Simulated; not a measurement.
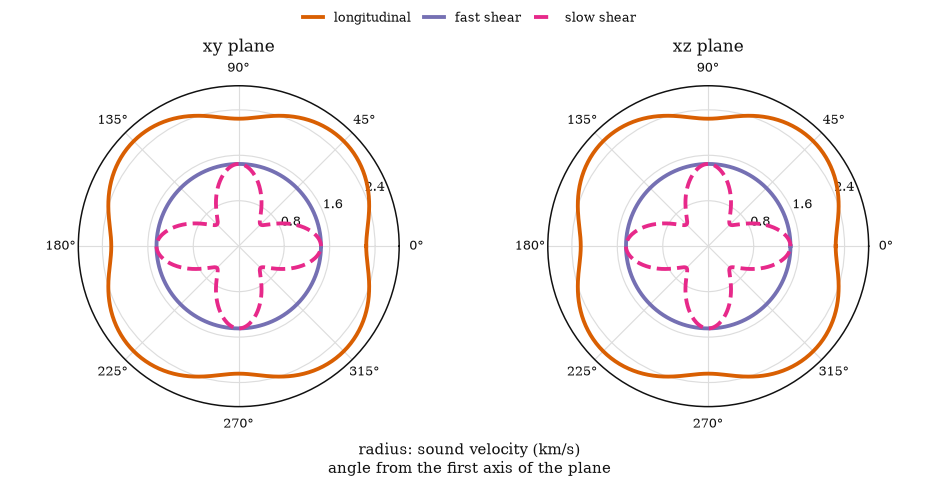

The plot gives the computed sound velocities against the direction of travel in the xy and xz planes, from the elastic constants and the density for LiPb, space group Pm-3m (No. 221).

Starting cell:
```xyz
2
Lattice="3.4657 0.0000 0.0000 0.0000 3.4657 0.0000 0.0000 0.0000 3.4657" Properties=species:S:1:pos:R:3 pbc="T T T"
Li    1.7329    1.7329    1.7329
Pb    0.0000    0.0000    0.0000
```

Computed with an electronic-structure code: elastic stress-strain coefficients at zero temperature from small strains of the given cell, Voigt order xx yy zz yz xz xy, Cartesian axes of the cell vectors; plane waves with PAW datasets, Γ-centred k mesh. Level: LDA, no spin polarisation.

| setting | value |
| --- | --- |
| wave cutoff | 420 eV |
| k mesh | 12×12×12 |
| occupations | Fermi–Dirac |
| smearing width | 0.15 eV |
| ions | relaxed |
| strain amplitude | 0.005 |

How fast does sound travel along the Cartesian axes?

Along x the longitudinal wave runs at 2.24 km/s and the transverse ones at 1.45 and 1.45 km/s, the same along y and z; along x + y they run at 2.61, 1.45 and 0.54 km/s (density 8.54 g/cm³).

Keep in mind: metal sensitive to the k mesh.

Cost: the LDA elastic-constant run behind this (2 atoms in its input) took 48 s of wall time on one thread of Arm Neoverse V2, with a peak memory of 0.44 GiB. Launch command: `dft run input.yaml --threads 1 --pin off --max-ram 3072MiB --backend cpu --events-out ev --progress --plain --runs-dir out`. The host was shared with other jobs. The program was a development build.
